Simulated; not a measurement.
# CaO (Lime, Fm-3m): modes against biaxial strain in the (111) plane, part 2 of 3

Wanted: the shifts of the zone-centre modes of CaO (Lime, Fm-3m) with strain.

DFT PBE, scalar-relativistic, plane waves, PAW; PAW set soft_1.

So far. Step 3 (Tight relaxation): The forces vanish by symmetry and the pressure is -0.005 GPa, within the tolerances set. The cell now holds 14.09 Å³/atom.

## 4. Zone-centre response at rest

The modes at rest are the reference of the series, and the response to a field gives the dielectric tensor and the Born charges.

input.yaml reads:

```yaml
crystal:
  lattice:
    - [0.0, 2.4154025262, 2.4154025262]
    - [2.4154025262, 0.0, 2.4154025262]
    - [2.4154025262, 2.4154025262, 0.0]
  atoms:
    - { symbol: O, position: [0.5, 0.5, 0.5] }
    - { symbol: Ca, position: [0.0, 0.0, 0.0] }
kpoints:
  mp_grid: { grid: [8, 8, 8] }
hamiltonian:
  xc: pbe
  pseudopotentials: { kind: paw, paw: { folder: soft_1 } }
scf:
  occupations: { method: fixed }
output:
  eigenvalues: true
phonons:
  method: dfpt
  dielectric: true
  rigid_motions: translations
```

Command:

```bash
> dft run input.yaml --threads 4 --pin off --max-ram 10240MiB --backend cpu --events-out ev --progress --plain --runs-dir out
```

Numbers of over 12 decimals in the logs are rounded to 6 here.

What it wrote:

```text
[...]
Crystal: 2 atoms, lattice volume = 28.184 Å³
Basis set: ecut = 420 eV, 537 PW (Γ), exchange–correlation on 48×48×48 points (8 copies of the dense FFT grid, shifted against one another)
Bands: 12, of which v1, the nominal top of the filled ones, is band 8 counted from 1 (7 counted from 0)
Symmetry: 48 space group operations
k-points: 59 of 512 (irreducible under 8 space group operations, time reversal used)
[...]
SCF iter   1: F=—  HF=-2388.341670 eV  |F-HF|=—  |Δ(HF+E_count)|=         —  Δρ=1.03e-1  dr2=2.74e0  ethr=3.10e-3  ⟨swp⟩=4.3  Hψ=4154  notcnv=0  defer=4
[...]
SCF iter   8: F=-2387.728563 eV  HF=-2387.728563 eV  |F-HF|=3.91e-11  |Δ(HF+E_count)|=   5.14e-9  Δρ=5.72e-7  dr2=7.60e-11  ethr=1.00e-12  ⟨swp⟩=6.7  Hψ=5138  notcnv=0
SCF 1 converged in 8 iterations: F = -2387.728563 eV  dr2 = 7.60e-11
[...]
DFPT response loops at Γ: preconditioner auto → none (the input reference at scf.mixing.eps_inf says where Resta's filter doesn't serve); β = 0.50; Broyden in place of MSR1
── the response to a field inside a basis, on 8×8×8 k-points: an SCF that follows is theirs, and a resumed run solves both again ──
Bands: 9, of which v1, the nominal top of the filled ones, is band 8 counted from 1 (7 counted from 0)
k-points: 60 of 512 (irreducible under 12 space group operations)
[...]
Eigensolver: Dense (60 Hₖ)
SCF iter   1: F=—  HF=-2387.728537 eV  |F-HF|=—  |Δ(HF+E_count)|=         —  Δρ=3.19e-4  dr2=4.60e-6  ethr=1.00e-1
[...]
SCF iter   4: F=-2387.728542 eV  HF=-2387.728542 eV  |F-HF|=7.58e-9  |Δ(HF+E_count)|=   9.87e-8  Δρ=8.65e-6  dr2=6.20e-9  ethr=8.14e-9
SCF 1 converged in 4 iterations: F = -2387.728542 eV  dr2 = 6.20e-9
[...]
SCF converged after 8 iterations
Free energy (F): -2387.728563 eV
[...]
Internal energy: -2387.728563 eV  (E = F + TS)
E sigma→0 (E₀):  -2387.728563 eV
Fermi energy:    7.535910 eV
[...]
--- Band table (eV; the first three rows and the last of 59) ---
  k-point 0: bands = [... 4 lower, -7.9512, 7.5359, 7.5359, 7.5359, 12.1433, 13.7349, 13.7349, 13.7349]
  k-point 1: bands = [... 4 lower, -7.7471, 7.0088, 7.3328, 7.3328, 12.8230, 13.6929, 13.9925, 13.9925]
  k-point 2: bands = [... 4 lower, -7.3260, 6.0262, 6.8965, 6.8965, 13.7504, 14.2749, 14.6679, 14.6679]
  k-point 58: bands = [... 4 lower, -7.3591, 6.2804, 6.4804, 6.4804, 13.8102, 13.8102, 15.8194, 16.9710]
--- Phonons (Γ-DFPT): 2 representative perturbations + reference, on 59 of 512 k-points (Σ response iterations 7) ---
  k mesh reduced under 8 symmetry operations, with k and −k counted as one. Each operation leaves every solved perturbation unchanged. A smaller set is not considered because the run solves the response to a homogeneous field
  ASR residual: 4.775e-4 → 0.000e0 eV/Å²; symmetrization residual: 1.256e-7 eV/Å²
  ASR residual per site (eV/Å²): 4.78e-4 4.04e-5
  Γ frequencies (cm⁻¹): 0.00 0.00 0.00 255.10 255.10 255.10
  ε∞ (high-frequency dielectric tensor):
        3.787026    -0.000000     0.000000
       -0.000000     3.787026     0.000000
        0.000000     0.000000     3.787026
  ε⁰ (static dielectric tensor: ions relaxed, cell fixed):
       16.764046     0.000000    -0.000000
        0.000000    16.764046     0.000000
       -0.000000     0.000000    16.764046
  ε⁰ − ε∞ (ionic part):
       12.977020     0.000000    -0.000000
        0.000000    12.977020     0.000000
       -0.000000     0.000000    12.977020
  softest optical mode at Γ: 255.10 cm⁻¹; the repairs (sum rule, projections) moved no ω² at Γ by more than (2.85 cm⁻¹)²
  Born effective charges Z* (e; rows j = field, columns β = displacement):
    site 0:
        -2.35175   -0.00000    0.00000
        -0.00000   -2.35175   -0.00000
        -0.00000    0.00000   -2.35175
    site 1:
         2.35175    0.00000   -0.00000
         0.00000    2.35175    0.00000
         0.00000   -0.00000    2.35175
  Z* charge neutrality: 8.574e-4 e pre-enforcement
  solved inside a basis spanned on kpoints, on 8×8×8 k-points, its susceptibility summed on 12×12×12: ε∞ is read to err by 8.9e-3, Z* by 1.1e-2 e (field_mesh: kpoints solves on kpoints); Z* is corrected for what the basis lacks
  optical modes at Γ without the LO–TO term, one row a degenerate level:
      ω (cm⁻¹)  modes    IR ((D/Å)²/amu)
        255.10      3            33.4775
  optical modes at Γ + LO–TO along q̂ = [1.0000, 0.0000, 0.0000]:
      ω (cm⁻¹)  modes    IR ((D/Å)²/amu)
        255.10      2            22.3183
        536.72      1            11.1592
  optical modes at Γ + LO–TO along q̂ = [0.0000, 1.0000, 0.0000]:
      ω (cm⁻¹)  modes    IR ((D/Å)²/amu)
        255.10      2            22.3183
        536.72      1            11.1592
  optical modes at Γ + LO–TO along q̂ = [0.0000, 0.0000, 1.0000]:
      ω (cm⁻¹)  modes    IR ((D/Å)²/amu)
        255.10      2            22.3183
        536.72      1            11.1592
```

Elapsed: 6.7 s, on 4 threads of Arm Neoverse V1, shared host; peak memory 0.38 GiB; 24 s of CPU time.

The column dr2 measures how far the density is from self-consistency, as an energy; F and HF (Harris–Foulkes) agree once it is small.

This step gave:

```yaml
sum_rule_residual_before_enforcement: 4.78e-4 eV/Å²
miss_of_the_charge_sum_rule: 8.57e-4 e
estimated_error_of_the_dielectric_tensor: 0.008904
estimated_error_of_the_born_charges: 0.01104 e
point_group: m-3m
highest_optical_mode_at_the_zone_centre_no_lo_to_term: 255.1 cm⁻¹
lowest_optical_zone_centre_mode: 255.1 cm⁻¹
mean_high_frequency_dielectric_constant: 3.787
largest_born_charge_third_of_the_trace: -2.352 e
mean_static_dielectric_constant: 16.76
top_of_the_zone_centre_spectrum_with_the_field: 536.7 cm⁻¹
```

Without the LO-TO term. Patterns of degenerate modes are one choice out of their space. The modes at Γ (shares of kinetic energy by element, %):

```csv
mode,frequency (cm⁻¹),symmetry,O %,Ca %
1,0.0,acoustic,29,71
2,0.0,acoustic,29,71
3,0.0,acoustic,29,71
4,255.1,T1u,71,29
5,255.1,T1u,71,29
6,255.1,T1u,71,29
```

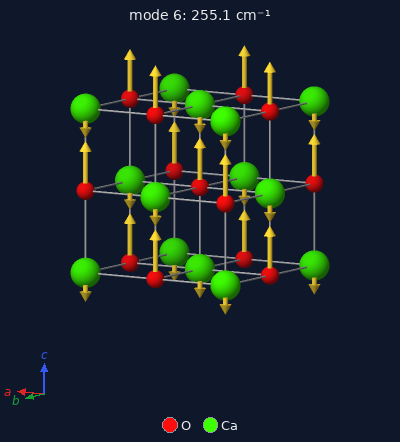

Displacement patterns of mode 6 at Γ; arrows are exaggerated. Some periodic images of atoms are drawn too.

Optical modes at the zone centre, without and with the macroscopic field of the longitudinal modes; each column is sorted by frequency, so a row need not hold one and the same mode. Modes with and without the field, by row:

```csv
rank among optical modes,no field (cm⁻¹),"q along (1, 0, 0) (cm⁻¹)"
1,255.1,255.1
2,255.1,255.1
3,255.1,536.7
```

Born charge (rows field, columns displacement) (e), principal values of the symmetric part by kind of site:

```csv
atom,atoms with these values,low,middle,high,mean
O1,1,-2.35,-2.35,-2.35,-2.35
Ca2,1,2.35,2.35,2.35,2.35
```

In full for Ca2:

```
2.35 0.00 0.00
0.00 2.35 0.00
0.00 0.00 2.35
```

High-frequency dielectric tensor:

```
3.79 0.00 0.00
0.00 3.79 0.00
0.00 0.00 3.79
```

Static dielectric tensor (ions relaxed, fixed cell):

```
16.76  0.00  0.00
 0.00 16.76  0.00
 0.00  0.00 16.76
```

Transverse modes. Lines of the infrared spectrum (strongest = 100):

```csv
position (cm⁻¹),label,relative intensity
255,T1u,100
```

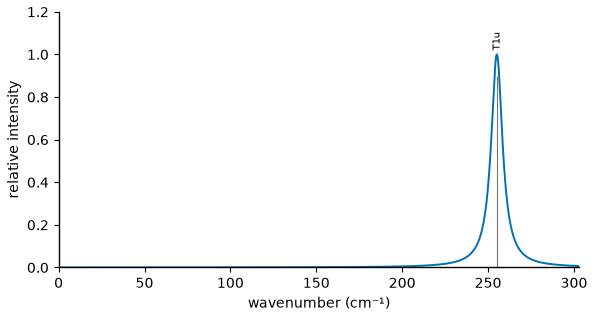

The infrared spectrum, broadened with Lorentzians of width 8 cm⁻¹; bars mark the lines.

Before it was imposed, the acoustic sum rule was missed by 4.8e-4 eV/Å² and the charge sum rule by 8.6e-4 e. Small misses are needed for a sound result but don't prove that mesh and cutoff are converged. The lowest optical mode is real, 255 cm⁻¹.

## 5. Relaxation of a member: biaxial strain of +4 % in the (111) plane

The cell takes a biaxial strain of +4 % in the (111) plane. The strained lengths are held, while the rest of the cell and the atoms relax.

input.yaml, the sections that differ from step 4:

```yaml
crystal:
  lattice:
    - [-0.0902154176, 2.4218032096, 2.4218032096]
    - [2.4218032096, -0.0902154176, 2.4218032096]
    - [2.4218032096, 2.4218032096, -0.0902154176]
  atoms:
    - { symbol: O, position: [0.5, 0.5, 0.5] }
    - { symbol: Ca, position: [0.0, 0.0, 0.0] }
  conventional_axes: [[-1, 1, 0], [0, -1, 1], [1, 1, 1]]
output:
  forces: true
  stress: true
  eigenvalues: true
relax:
  adjacent_minimum: "off"
  f_tol: 0.001
  max_steps: 60
  cell: { stress_tol: 0.01, fix: [a, b, gamma] }
# kpoints, hamiltonian, scf: as in step 4
# phonons: removed
```

What it wrote:

```text
[...]
Crystal: 2 atoms, lattice volume = 29.995 Å³
Basis set: ecut = 420 eV, 585 PW (Γ), exchange–correlation on 48×48×48 points (8 copies of the dense FFT grid, shifted against one another)
Bands: 12, of which v1, the nominal top of the filled ones, is band 8 counted from 1 (7 counted from 0)
Symmetry: 12 space group operations
[...]
k-points: 65 of 512
[...]
k-point 64: bands = [... 4 lower, -7.5265, 4.5187, 5.7066, 5.7066, 13.7465, 14.9020, 15.0986, 15.0986]
--- Relaxed structure (4 steps of the walk, 4 accepted, 2 SCFs on fresh bases) ---
[...]
cell:  # Å, volume = 29.8297 Å³
    - [-0.098948, 2.413071, 2.413071]
    - [2.413071, -0.098948, 2.413071]
    - [2.413071, 2.413071, -0.098948]
  atoms:
    - { symbol: O, position: [0.5, 0.5, 0.5] }
    - { symbol: Ca, position: [0, 0, 0] }
[key lines of the parts left out:]
SCF converged after 5 iterations
Free energy (F): -2387.668271 eV
Fermi energy:    7.078901 eV
P = ⅓ Tr σ = -5.3838 GPa (-53.838 kbar)
```

Elapsed: 2.9 s, on 4 threads; peak memory 0.3 GiB.

Relaxation path:

```csv
step,energy less that of the first step (eV),largest force component (eV/Å),pressure (GPa),volume (Å³)
1,0.0000,0.0000,-5.81,30.00
2,-0.0007,0.0000,-5.16,29.75
3,-0.0007,0.0000,-5.38,29.83
4*,-0.0004,0.0000,-5.40,29.83
5,-0.0004,0.0000,-5.38,29.83
6*,-0.0004,0.0000,-5.38,29.83
```

Relaxation steps marked * repeat the geometry before them on a plane-wave basis chosen anew for their cell, so energy and pressure can jump there.

The run keeps the 12 symmetry operations that it works with, so distortions that break them were not tested.

```csv
"conventional cell, symmetrised",before,after,change
a (Å),3.553,3.553,+0.0 %
b (Å),3.553,3.553,+0.0 %
c (Å),8.233,8.188,-0.6 %
volume (Å³/atom),15.00,14.91,-0.6 %
```

The relaxed structure:

```
O Ca
1.0
    -0.09895    2.41307    2.41307
     2.41307   -0.09895    2.41307
     2.41307    2.41307   -0.09895
O Ca
1 1
Cartesian
  2.3636 2.3636 2.3636
  0.0000 0.0000 0.0000
```

Numbers from this step:

```
pressure          : -5.384 GPa
gap on the k-mesh : 3.511 eV
volume per atom   : 14.91 Å³
```

The forces vanish by symmetry.

The cell shrank by 0.6 % in volume.

## 6. Modes of this member: biaxial strain of +4 % in the (111) plane

The zone-centre modes follow for biaxial strain of +4 % in the (111) plane, with the response to a field.

input.yaml, the sections that differ from step 5:

```yaml
crystal:
  lattice:
    - [-0.098947897, 2.4130707302, 2.4130707302]
    - [2.4130707302, -0.098947897, 2.4130707302]
    - [2.4130707302, 2.4130707302, -0.098947897]
  atoms:
    - { symbol: O, position: [0.5, 0.5, 0.5] }
    - { symbol: Ca, position: [0.0, 0.0, 0.0] }
output:
  eigenvalues: true
phonons:
  method: dfpt
  dielectric: true
  rigid_motions: translations
# kpoints, hamiltonian, scf: as in step 5
# relax: removed
```

What it wrote:

```text
[...]
Crystal: 2 atoms, lattice volume = 29.830 Å³
Basis set: ecut = 420 eV, 585 PW (Γ), exchange–correlation on 48×48×48 points (8 copies of the dense FFT grid, shifted against one another)
Bands: 12, of which v1, the nominal top of the filled ones, is band 8 counted from 1 (7 counted from 0)
Symmetry: 12 space group operations
k-points: 150 of 512 (irreducible under 2 space group operations, time reversal used)
[...]
SCF iter   1: F=—  HF=-2388.342909 eV  |F-HF|=—  |Δ(HF+E_count)|=         —  Δρ=1.06e-1  dr2=3.12e0  ethr=3.10e-3  ⟨swp⟩=4.4  Hψ=10603  notcnv=0  defer=10
[...]
SCF iter   9: F=-2387.668271 eV  HF=-2387.668271 eV  |F-HF|=3.55e-11  |Δ(HF+E_count)|=  3.91e-10  Δρ=3.24e-7  dr2=4.14e-11  ethr=1.00e-12  ⟨swp⟩=8.5  Hψ=12011  notcnv=0
SCF 1 converged in 9 iterations: F = -2387.668271 eV  dr2 = 4.14e-11
[...]
NSCF: frozen V_eff on 5 k-points
[...]
Bands: 9, of which v1, the nominal top of the filled ones, is band 8 counted from 1 (7 counted from 0)
k-points: 60 of 512
[...]
Eigensolver: Dense (60 Hₖ)
SCF iter   1: F=—  HF=-2387.668178 eV  |F-HF|=—  |Δ(HF+E_count)|=         —  Δρ=3.03e-4  dr2=4.45e-6  ethr=1.00e-1
[...]
SCF iter   4: F=-2387.668183 eV  HF=-2387.668183 eV  |F-HF|=8.10e-9  |Δ(HF+E_count)|=   5.61e-8  Δρ=8.42e-6  dr2=6.46e-9  ethr=9.13e-9
SCF 1 converged in 4 iterations: F = -2387.668183 eV  dr2 = 6.46e-9
[...]
SCF converged after 9 iterations
Free energy (F): -2387.668271 eV
[...]
Internal energy: -2387.668271 eV  (E = F + TS)
E sigma→0 (E₀):  -2387.668271 eV
Fermi energy:    7.078896 eV
[...]
--- Band table (eV; the first three rows and the last of 150) ---
  k-point 0: bands = [... 4 lower, -8.4326, 6.8936, 6.8936, 7.0789, 11.0736, 12.7677, 12.7677, 13.4034]
  k-point 1: bands = [... 4 lower, -8.2765, 6.4037, 6.7092, 6.8945, 11.7266, 12.8099, 12.9975, 13.5846]
  k-point 2: bands = [... 4 lower, -7.9378, 5.4768, 6.3107, 6.5312, 12.9504, 13.0733, 13.5878, 14.1791]
  k-point 149: bands = [... 4 lower, -7.5265, 4.5187, 5.7066, 5.7066, 13.7465, 14.9020, 15.0986, 15.0986]
[...]
ASR residual: 2.391e-4 → 0.000e0 eV/Å²; symmetrization residual: 8.154e-7 eV/Å²
  ASR residual per site (eV/Å²): 2.39e-4 9.48e-6
  Γ frequencies (cm⁻¹): 0.00 0.00 0.00 209.96 209.96 211.21
  ε∞ (high-frequency dielectric tensor):
        3.791217    -0.035826    -0.035826
       -0.035826     3.791217    -0.035826
       -0.035826    -0.035826     3.791217
  ε⁰ (static dielectric tensor: ions relaxed, cell fixed):
       21.674252    -0.564923    -0.564923
       -0.564923    21.674252    -0.564923
       -0.564923    -0.564923    21.674252
  ε⁰ − ε∞ (ionic part):
       17.883035    -0.529096    -0.529096
       -0.529096    17.883035    -0.529096
       -0.529096    -0.529096    17.883035
[...]
Born effective charges Z* (e; rows j = field, columns β = displacement):
    site 0:
        -2.34157    0.03035    0.03035
         0.03035   -2.34157    0.03035
         0.03035    0.03035   -2.34157
    site 1:
         2.34157   -0.03035   -0.03035
        -0.03035    2.34157   -0.03035
        -0.03035   -0.03035    2.34157
  Z* charge neutrality: 1.178e-3 e pre-enforcement
[...]
optical modes at Γ without the LO–TO term, one row a degenerate level:
      ω (cm⁻¹)  modes    IR ((D/Å)²/amu)
        209.96      2            22.7027
        211.21      1            10.4967
  optical modes at Γ + LO–TO along q̂ = [1.0000, 0.0000, 0.0000]:
      ω (cm⁻¹)  modes    IR ((D/Å)²/amu)
        209.96      1            11.3514
        210.81      1            10.7679
        502.95      1            11.0802
  optical modes at Γ + LO–TO along q̂ = [0.0000, 1.0000, 0.0000]:
      ω (cm⁻¹)  modes    IR ((D/Å)²/amu)
        209.96      1            11.3514
        210.81      1            10.7679
        502.95      1            11.0802
  optical modes at Γ + LO–TO along q̂ = [0.0000, 0.0000, 1.0000]:
      ω (cm⁻¹)  modes    IR ((D/Å)²/amu)
        209.96      1            11.3514
        210.81      1            10.7679
        502.95      1            11.0802
```

Run time: 9.8 s. Hardware: 4 threads; peak memory 0.47 GiB.

Numbers from this step:

* sum-rule residual before enforcement: 2.39e-4 eV/Å²
* miss of the charge sum rule: 0.001178 e
* estimated error of the dielectric tensor: 0.008993
* estimated error of the Born charges: 0.01134 e
* point group: -3m
* highest optical mode at the zone centre (no LO-TO term): 211.2 cm⁻¹
* lowest optical zone-centre mode: 210.0 cm⁻¹
* mean high-frequency dielectric constant: 3.791
* largest Born charge (third of the trace): -2.342 e
* mean static dielectric constant: 21.67
* top of the zone-centre spectrum with the field: 502.9 cm⁻¹

Without the LO-TO term. Patterns of degenerate modes are one choice out of their space. The modes at Γ (shares of kinetic energy by element, %):

```csv
mode,frequency (cm⁻¹),symmetry,O %,Ca %
1,0.0,acoustic,29,71
2,0.0,acoustic,29,71
3,0.0,acoustic,29,71
4,210.0,Eu,71,29
5,210.0,Eu,71,29
6,211.2,A2u,71,29
```

Transverse modes. Infrared lines, with heights relative to the strongest:

```csv
position (cm⁻¹),relative intensity
210,100
211,46
```

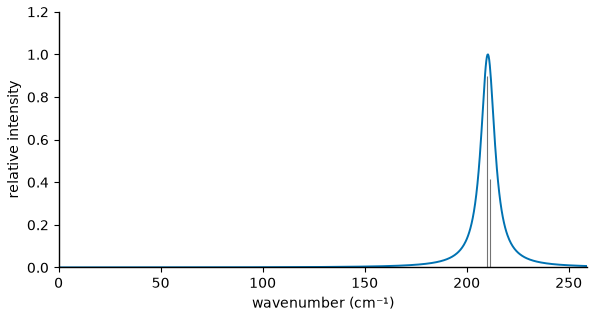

The infrared spectrum, broadened with Lorentzians of width 8 cm⁻¹; bars mark the lines.

Without the LO-TO term the lowest optical mode is real, 210 cm⁻¹, and the highest lies at 211.2 cm⁻¹.

For the highest optical mode at the zone centre (no LO-TO term), step 4 gave 255 cm⁻¹; this run, with strain 4 %, gives 211 cm⁻¹ (-17 %).

## 7. A member of the series: biaxial strain of -4 % in the (111) plane

The cell takes a biaxial strain of -4 % in the (111) plane. The strained lengths are held, while the rest of the cell and the atoms relax.

input.yaml, the sections that differ from step 6:

```yaml
crystal:
  lattice:
    - [0.0901526268, 2.4089390519, 2.4089390519]
    - [2.4089390519, 0.0901526268, 2.4089390519]
    - [2.4089390519, 2.4089390519, 0.0901526268]
  atoms:
    - { symbol: O, position: [0.5, 0.5, 0.5] }
    - { symbol: Ca, position: [0.0, 0.0, 0.0] }
  conventional_axes: [[-1, 1, 0], [0, -1, 1], [1, 1, 1]]
output:
  forces: true
  stress: true
  eigenvalues: true
relax:
  adjacent_minimum: "off"
  f_tol: 0.001
  max_steps: 60
  cell: { stress_tol: 0.01, fix: [a, b, gamma] }
# kpoints, hamiltonian, scf: as in step 6
# phonons: removed
```

What it wrote:

```text
[...]
Crystal: 2 atoms, lattice volume = 26.389 Å³
Basis set: ecut = 420 eV, 531 PW (Γ), exchange–correlation on 48×48×48 points (8 copies of the dense FFT grid, shifted against one another)
Bands: 12, of which v1, the nominal top of the filled ones, is band 8 counted from 1 (7 counted from 0)
Symmetry: 12 space group operations
[...]
k-points: 65 of 512
[...]
k-point 64: bands = [... 4 lower, -5.9675, 5.4802, 7.1732, 7.1732, 15.2991, 16.5711, 16.5711, 17.1349]
--- Relaxed structure (4 steps of the walk, 4 accepted, 2 SCFs on fresh bases) ---
[...]
cell:  # Å, volume = 26.5295 Å³
    - [0.098839, 2.417626, 2.417626]
    - [2.417626, 0.098839, 2.417626]
    - [2.417626, 2.417626, 0.098839]
  atoms:
    - { symbol: O, position: [0.500000, 0.500000, 0.500000] }
    - { symbol: Ca, position: [0, 0, 0] }
[key lines of the parts left out:]
SCF converged after 6 iterations
Free energy (F): -2387.657977 eV
Fermi energy:    8.312498 eV
P = ⅓ Tr σ = 7.0872 GPa (70.872 kbar)
```

Wall time 2.7 s (4 threads); peak memory 0.29 GiB; 9.2 s of CPU time.

The steps of the relaxation:

```csv
step,energy less that of the first step (eV),largest force component (eV/Å),pressure (GPa),volume (Å³)
1,0.0000,0.0000,7.84,26.39
2,-0.0002,0.0000,6.73,26.59
3,-0.0004,0.0000,7.08,26.53
4*,-0.0006,0.0000,7.10,26.53
5,-0.0006,0.0000,7.09,26.53
6*,-0.0006,0.0000,7.09,26.53
```

Relaxation steps marked * repeat the geometry before them on a plane-wave basis chosen anew for their cell, so energy and pressure can jump there.

The run keeps the 12 symmetry operations that it works with, so distortions that break them were not tested.

```csv
"conventional cell, symmetrised",before,after,change
a (Å),3.279,3.279,-0.0 %
b (Å),3.279,3.279,-0.0 %
c (Å),8.501,8.546,+0.5 %
volume (Å³/atom),13.19,13.26,+0.5 %
```

The relaxed structure:

```xyz
2
Lattice="0.0988 2.4176 2.4176 2.4176 0.0988 2.4176 2.4176 2.4176 0.0988" Properties=species:S:1:pos:R:3 pbc="T T T"
O     2.4670    2.4670    2.4670
Ca    0.0000    0.0000    0.0000
```

This step gave:

```
pressure          : 7.087 GPa
gap on the k-mesh : 3.529 eV
volume per atom   : 13.26 Å³
```

The forces vanish by symmetry.

The cell grew by 0.5 % in volume.

(Continued in part 3 of 3.)

[Logs are printed without paths, hosts, clocks, repeated set-up lines and the standing remarks that a program may print on its own settings, such as how far it seeks lower states.]

[Hosts, paths, dates, database ids (printed as entryN), source tags and the programs' standing remarks are cut or masked in the printed files.]
